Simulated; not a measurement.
Single-point calculation of GaN

The run: single-point calculation of GaN (P6₃mc, 4 atoms in the cell). Method and program: DFT, HSE06, plane waves, PAW, no spin polarisation (unnamed code).

The structure derives from a Materials Project entry.

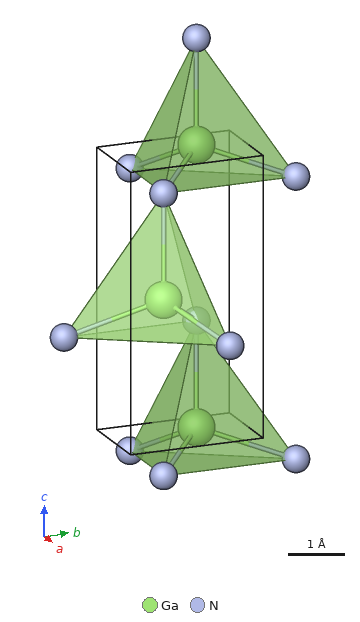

Fig. 1: The input geometry (polyhedral view of the cell of the calculation, seen slightly off an axis; polyhedra are completed across the faces of the cell).

## Results in brief

| quantity | value |
| --- | --- |
| outcome | converged |
| space group (tolerance 0.01 Å) | P6₃mc (186) |
| electrons treated | 36 |
| free energy | −8336.8227 eV |
| Fermi energy | 10.530 eV |
| gap on the k-point mesh | 3.20 eV |
| pressure | −0.01 GPa |
| largest force (length of the vector) | 0.001 eV/Å |
| hardware | 8 threads of Intel Xeon (Sapphire Rapids), 32 GiB of memory available, shared host |
| wall time | 48 s (CPU time 5.3 min) |
| peak memory | 5.6 GiB |

## Notes

Settings chosen away from the usual ones: accuracy set to low; scf.convergence.dr2_threshold set to 1e-06; basis.ecutwfc removed. These settings are looser than, or depart from, a standard set-up, so the numbers are not reference values for this system. Warnings of the run: the SCF threshold is loose for the printed forces; the exchange loop's threshold is looser than advised for the stress; the SCF threshold is looser than advised for the printed stress. The input asks for low accuracy.

## Input file
```yaml
crystal:
  lattice:
    - [3.1845853157, 0.0, 0.0]
    - [-1.5922926579, 2.7579317839, 0.0]
    - [0.0, 0.0, 5.1783614985]
  atoms:
    - { symbol: Ga, position: [0.6666666667, 0.3333333333, 0.4988919422] }
    - { symbol: Ga, position: [0.3333333333, 0.6666666667, 0.9988919422] }
    - { symbol: "N", position: [0.6666666667, 0.3333333333, 0.8761080578] }
    - { symbol: "N", position: [0.3333333333, 0.6666666667, 0.3761080578] }
kpoints:
  mp_grid: { grid: [12, 12, 6] }
hamiltonian:
  xc: hse06
scf:
  occupations: { method: gaussian, width: 0.02 }
  convergence: { dr2_threshold: 1.0e-06 }
output:
  forces: true
  eigenvalues: true
  stress: true
accuracy: low
```

Launch command:
```bash
dft run input.yaml --threads 8 --pin off --max-ram 20480MiB --backend cpu --events-out ev --progress --plain --runs-dir out
```

## Log
```
Warning: scf.convergence.dr2_threshold = 1e-6 eV is looser than this run's default, which is 1e-7 eV or tighter. The error in the forces grows as the threshold's square root, so leave the key out unless less accurate forces are enough
Warning: output.stress: scf.convergence.dr2_threshold = 1e-6 eV is looser than the 4e-10 eV advised for a printed stress (1e-10 eV for each atom of the cell: 4). What an SCF threshold leaves in a stress goes as its square root, and in the free energy as the threshold itself, and one threshold admits the most on a small cell: of the crystals measured, under no hybrid functional and no lock of the moments, on runs that ended without the residual-converged pass, on stresses that held no estimate of that error, the worst erred by over 100 MPa in a component at 1e-7 eV an atom and by under 5 at 1e-10. Set scf.convergence.dr2_threshold to 4e-10 eV or tighter. The threshold is an SCF's pass mark: one that does not reach it within its budget of iterations ends unconverged, or closes short of it on a stop that the run arms, and scf.convergence.dr2_threshold's page says what that costs each kind of run
Warning: output.stress: scf.exx.energy_threshold = 1e-6 eV is looser than the 4e-8 eV advised for a stress under a hybrid functional (1e-8 eV for each atom of the cell: 4). Every SCF of the exchange loop can meet its threshold on dr2 while the loop round them stops early: no threshold on dr2 bounds what that leaves in the stress. Set scf.exx.energy_threshold to 4e-8 eV or tighter. The threshold is the loop's pass mark: a loop that does not reach it within its budget of cycles ends unconverged, and scf.exx.energy_threshold's page has the law
Engine: dft, x86_64-unknown-linux-gnu
Pseudopotentials: kind: paw
Pseudopotential: Ga, paw, valence charge 13, recommended cutoff 420 eV (normal), Ga.paw
Pseudopotential: N, paw, valence charge 5, recommended cutoff 420 eV (normal), N.paw
Functional definition: HSE06
  parameter a = 0.25
  parameter omega = 0.11/bohr
  exchange = pbe_x - a*pbe_x_sr(omega) + a*exact_x_sr(omega)
  correlation = pbe_c
Crystal: 4 atoms, lattice volume = 45.481 Å³
Basis set: ecut = 420 eV, 893 PW (Γ), exchange–correlation on 48×48×72 points (8 copies of the dense FFT grid, shifted against one another)
Bands: 22, of which v1, the nominal top of the filled ones, is band 18 counted from 1 (17 counted from 0)
Symmetry: 12 space group operations
Space group: P63mc (ITA 186), of the structure as read, at distance tolerance 3.6e-5 Å
k-points: 76 of 864 (time reversal used)
Non-local potential: Ga, projectors of the file, l = 0: 2, l = 1: 2, l = 2: 3, l = 3: 1
Non-local potential: N, projectors of the file, l = 0: 2, l = 1: 2, l = 2: 1
PAW form: soft (Blöchl's): semilocal exchange-correlation on the pseudo side does not see the compensation charge
PAW frozen core: Ga, regenerated for the run's functional, and the local potential with it (the file was generated under x = pbe(κ = 0.804, μ = 0.2195149727645171), c = pbe(β = 0.06672455060314922))
PAW frozen core: N, regenerated for the run's functional, and the local potential with it (the file was generated under x = pbe(κ = 0.804, μ = 0.2195149727645171), c = pbe(β = 0.06672455060314922))
PAW one-centre angular grid: Ga, 590 points (default); XC on 64 Gauss nodes
PAW one-centre angular grid: N, 110 points (default); XC on 64 Gauss nodes
Initial density: superposition of atomic densities (neutral atoms: chi_scale 0, normalization atom), corrected by the library's trained network
Initial wavefunctions: pseudopotential atomic-orbital guess
Functional: x = pbe(κ = 0.804, μ = 0.2195149727645171), c = pbe(β = 0.06672455060314922), warm-up for x = pbe(κ = 0.804, μ = 0.2195149727645171) + 0.25 (exact − pbe) at short range (hse, ω = 0.20786987370883472 Å⁻¹), c = pbe(β = 0.06672455060314922); HSE06 as pw.x's `hse` composes it (authors' and Libxc's form: `xc: wpbeh`)
SCF iter   1: F=—  HF=-8335.816136 eV  |F-HF|=—  |Δ(HF+E_count)|=         —  Δρ=9.75e-4  dr2=2.90e-4  ethr=1.77e-3  ⟨swp⟩=2.0  Hψ=10903  notcnv=0
preconditioner: auto → none  [insulator: Δε(μ)=1.935 eV  Ē_g=16.620 eV  σ=0.020 eV  W_gap=1.00  n_scr=22 (ndim 8)  ℏωp=33.0 eV  f_vac=0.009  D(μ)=0.00/eV (n_scr^D=0)]
SCF iter   2: F=-8335.816509 eV  HF=-8335.816424 eV  |F-HF|=8.47e-5  |Δ(HF+E_count)|=   2.88e-4  Δρ=4.42e-4  dr2=3.77e-5  ethr=8.06e-7  ⟨swp⟩=5.0  Hψ=5984  notcnv=0  defer=11
SCF 1 stopped early in 2 iterations: F = -8335.816509 eV  dr2 = 3.77e-5
  greatest PAW one-centre occupation: 0.995 electrons in one spin orbital (limit 2), on the Ga atom at site 1 (counted from 0), in its partial waves of l = 2
Initial density: handed on by an earlier stage of this run
Initial wavefunctions: those handed on with the density
Functional: x = pbe(κ = 0.804, μ = 0.2195149727645171) + 0.25 (exact − pbe) at short range (hse, ω = 0.20786987370883472 Å⁻¹), c = pbe(β = 0.06672455060314922); HSE06 as pw.x's `hse` composes it (authors' and Libxc's form: `xc: wpbeh`)
Exchange kernel: α = 0.2500, screened, ω = 0.2079 Å⁻¹, Wigner–Seitz truncation, v(0) = 1046.9318 eV·Å³, q-mesh 12×12×6, nearest image of the exchange supercell L = 31.07 Å, pair-density grid 18×18×30, without the augmentation charges, whose exchange is taken in its separable form by FFT convolution over the k-point mesh (sized by the pseudopotential files, 20×20×36 at the most), smooth part of the exact exchange by density-matrix convolution
Frozen-core exchange: fock
SCF iter   1: F=—  HF=-8336.832048 eV  |F-HF|=—  |Δ(HF+E_count)|=         —  Δρ=1.74e-2  dr2=5.40e-2  ethr=1.05e-6  ⟨swp⟩=9.0  Hψ=9051  notcnv=0
preconditioner: auto → none  [insulator: Δε(μ)=3.133 eV  Ē_g=19.711 eV  σ=0.020 eV  W_gap=1.00  n_scr=22 (ndim 8)  ℏωp=33.0 eV  f_vac=0.009  D(μ)=0.00/eV (n_scr^D=0)]
SCF iter   2: F=—  HF=-8336.805806 eV  |F-HF|=—  |Δ(HF+E_count)|=   2.62e-2  Δρ=4.25e-3  dr2=6.00e-3  ethr=1.05e-6  ⟨swp⟩=4.3  Hψ=6504  notcnv=0
SCF iter   3: F=—  HF=-8336.823514 eV  |F-HF|=—  |Δ(HF+E_count)|=   1.77e-2  Δρ=4.43e-3  dr2=3.34e-3  ethr=1.05e-6  ⟨swp⟩=4.3  Hψ=6590  notcnv=0
SCF iter   4: F=—  HF=-8336.822993 eV  |F-HF|=—  |Δ(HF+E_count)|=   5.21e-4  Δρ=1.53e-3  dr2=5.48e-4  ethr=1.05e-6  ⟨swp⟩=3.1  Hψ=4533  notcnv=0
SCF iter   5: F=—  HF=-8336.822993 eV  |F-HF|=—  |Δ(HF+E_count)|=   7.02e-9  Δρ=4.61e-4  dr2=1.09e-4  ethr=9.94e-7  ⟨swp⟩=3.0  Hψ=3672  notcnv=0
SCF iter   6: F=—  HF=-8336.823305 eV  |F-HF|=—  |Δ(HF+E_count)|=   3.12e-4  Δρ=2.88e-4  dr2=1.63e-5  ethr=2.30e-7  ⟨swp⟩=4.0  Hψ=5296  notcnv=0
iter 7 solved again at ethr=3.53e-10 eV; its pass at ethr=4.28e-8 eV (dr2=1.27e-7 eV) is discarded
SCF iter   7: F=-8336.823294 eV  HF=-8336.823294 eV  |F-HF|=2.49e-7  |Δ(HF+E_count)|=   1.11e-5  Δρ=2.90e-5  dr2=1.01e-6  ethr=3.53e-10  ⟨swp⟩=4.5  Hψ=8621  notcnv=0  defer=31
SCF 2 stopped early in 7 iterations: F = -8336.823294 eV  dr2 = 1.01e-6
  Residual-converged pass: ⟨swp⟩=2.7  Hψ=2764  notcnv=0  max |occ|·‖R‖ = 2.1e-5 eV (tolerance 2.1e-5 eV)  dr2=1.01e-6  dr2_onsite=5.99e-8  max |Δocc| = 0.0e0
  greatest PAW one-centre occupation: 0.996 electrons in one spin orbital (limit 2), on the Ga atom at site 0 (counted from 0), in its partial waves of l = 2
hybrid outer 1: dexx = +1.835e-2 eV, tail = 5.85e-5 eV
Exchange kernel: α = 0.2500, screened, ω = 0.2079 Å⁻¹, Wigner–Seitz truncation, v(0) = 1046.9318 eV·Å³, q-mesh 12×12×6, nearest image of the exchange supercell L = 31.07 Å, pair-density grid 18×18×30, without the augmentation charges, whose exchange is taken in its separable form by FFT convolution over the k-point mesh (sized by the pseudopotential files, 20×20×36 at the most), smooth part of the exact exchange by density-matrix convolution
Frozen-core exchange: fock
SCF iter   1: F=—  HF=-8336.822674 eV  |F-HF|=—  |Δ(HF+E_count)|=         —  Δρ=1.16e-4  dr2=6.06e-6  ethr=8.12e-7  ⟨swp⟩=5.1  Hψ=4103  notcnv=0
preconditioner: auto → none  [insulator: Δε(μ)=3.202 eV  Ē_g=19.555 eV  σ=0.020 eV  W_gap=1.00  n_scr=22 (ndim 8)  ℏωp=33.0 eV  f_vac=0.012  D(μ)=0.00/eV (n_scr^D=0)]
SCF iter   2: F=—  HF=-8336.822673 eV  |F-HF|=—  |Δ(HF+E_count)|=   9.60e-7  Δρ=2.05e-5  dr2=3.19e-7  ethr=1.61e-8  ⟨swp⟩=3.7  Hψ=4067  notcnv=0
SCF iter   3: F=—  HF=-8336.822674 eV  |F-HF|=—  |Δ(HF+E_count)|=   1.36e-6  Δρ=1.60e-5  dr2=9.58e-8  ethr=4.22e-10  ⟨swp⟩=4.1  Hψ=5381  notcnv=0  defer=3
SCF iter   4: F=—  HF=-8336.822674 eV  |F-HF|=—  |Δ(HF+E_count)|=   1.96e-8  Δρ=2.89e-6  dr2=5.23e-9  ethr=2.51e-10  ⟨swp⟩=3.0  Hψ=3628  notcnv=0
SCF iter   5: F=-8336.822674 eV  HF=-8336.822674 eV  |F-HF|=3.67e-10  |Δ(HF+E_count)|=   1.54e-8  Δρ=1.25e-6  dr2=5.58e-10  ethr=1.02e-11  ⟨swp⟩=4.4  Hψ=4727  notcnv=0  defer=9
SCF 3 converged in 5 iterations: F = -8336.822674 eV  dr2 = 5.58e-10
  Residual-converged pass: ⟨swp⟩=3.1  Hψ=4067  notcnv=0  max |occ|·‖R‖ = 6.2e-7 eV (tolerance 6.3e-7 eV)  dr2=5.58e-10  dr2_onsite=7.01e-11  max |Δocc| = 0.0e0
```

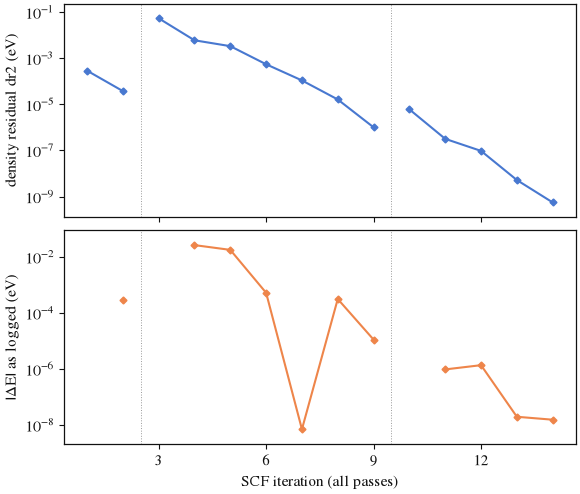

Fig. 2: Convergence of the self-consistent field: density residual dr2 and size of the energy change against the SCF iteration. The run starts with a semilocal functional; after that each stretch between dotted lines is one SCF of the hybrid functional between two exact rebuilds of the exchange operator by the outer loop. Early passes are stopped at a loose threshold. The passes take 2, 7 and 5 iterations.

```
hybrid outer 2: dexx = +1.284e-6 eV, tail = 2.87e-8 eV, Δε = 3.69e-3 eV (about 9.00e-5 eV left of the loop's levels), ΔF = 6.09e-4 eV/Å (tail 2.07e-4)
hybrid SCF converged: 2 outer / 12 inner (+2 warm-up), last move |dexx| = 1.28e-6 eV, tail = 2.87e-8 eV
Stability not checked: this state was not tested for a lower state beside it, because the functional holds exact exchange (a hybrid, or Hartree-Fock), whose exchange loop this test does not read (fock_operator; see scf.lower_state_search)
Free energy (F): -8336.822674 eV
Frozen-core exchange: fock
Harris-Foulkes:  -8336.822674 eV  (|F-HF|=3.67e-10)
Internal energy: -8336.822674 eV  (E = F + TS)
E sigma→0 (E₀):  -8336.822674 eV
Fermi energy:    10.529743 eV
--- Per-component energies (eV) ---
  E_band       = -90.141026
  E_kinetic    = 493.878707
  E_local      = -3904.205326  (includes V_loc(G=0)·N_el)
  E_nonlocal   = 949.741339
  E_hartree    = 1804.745767
  E_xc         = -207.242699
  E_vxc        = -214.440871  (∫ρ·V_xc dr)
  E_exx        = -124.057281  (= α·E_x^exact, valence–valence)
  E_paw        = -4171.654982  (= ΣΔE_a)
  E_vpaw       = -776.490816  (= ΣTr[D̂ρ^β])
  E_aug_tail   = 0.000117  (compensation charges beyond the density's cutoff)
  E_ewald      = -3178.208516
  E_core_change = 0.180199  (= ΣΔE_core)
  E_smearing   = -0.000000  (= −TS)
  E_closure    = 0.000002  (closes the sum)
  Σ components = -8336.822674   (vs F -8336.822674, Δ=0.00e0)
--- Forces (eV/Å), atoms counted from 1 ---
  atom   1  Ga     0.00000000     0.00000000    -0.00108851
  atom   2  Ga    -0.00000000    -0.00000000    -0.00108851
  atom   3  N      0.00000000     0.00000000     0.00105574
  atom   4  N     -0.00000000    -0.00000000     0.00105574
  max |Σ_I F_I| component: 6.55e-5 eV/Å
--- Stress (GPa, compression-positive) ---
       -0.001282       0.000000       0.000000
        0.000000      -0.001282       0.000000
        0.000000      -0.000000      -0.021721
  P = ⅓ Tr σ = -0.0081 GPa (-0.081 kbar)
--- Band table (eV; the first three rows and the last of 76) ---
  k-point 0: bands = ["-8.5876", "-8.0147", "-6.7538", "-6.7382", "-6.7382", "-6.6783", "-6.6783", "-6.4844", "-6.4844", "-6.3951", "-6.3951", "-4.6868", "1.3586", "7.8029", "7.8029", "8.9077", "8.9283", "8.9283", "12.1311", "14.6266", "19.9218", "20.4187"]
  k-point 1: bands = ["-8.5138", "-8.0205", "-6.7365", "-6.7365", "-6.7154", "-6.6845", "-6.6845", "-6.4763", "-6.4763", "-6.3991", "-6.3991", "-4.9890", "1.8830", "7.8742", "7.8742", "8.1147", "8.8493", "8.8493", "12.7840", "14.6865", "19.6977", "20.4450"]
  k-point 2: bands = ["-8.3336", "-8.0535", "-6.7300", "-6.7300", "-6.6998", "-6.6998", "-6.5629", "-6.4559", "-6.4559", "-6.4115", "-6.4115", "-5.6232", "3.1756", "6.5517", "8.0727", "8.0727", "8.6354", "8.6354", "13.8662", "14.7827", "19.2238", "19.5868"]
  k-point 75: bands = ["-7.8979", "-7.8979", "-6.6171", "-6.6171", "-6.6043", "-6.6043", "-6.4683", "-6.4683", "-6.4483", "-6.4483", "-4.1743", "-4.1743", "2.3451", "2.3451", "4.4037", "4.4037", "7.3584", "7.3584", "16.8451", "16.8451", "17.6629", "17.6629"]
```
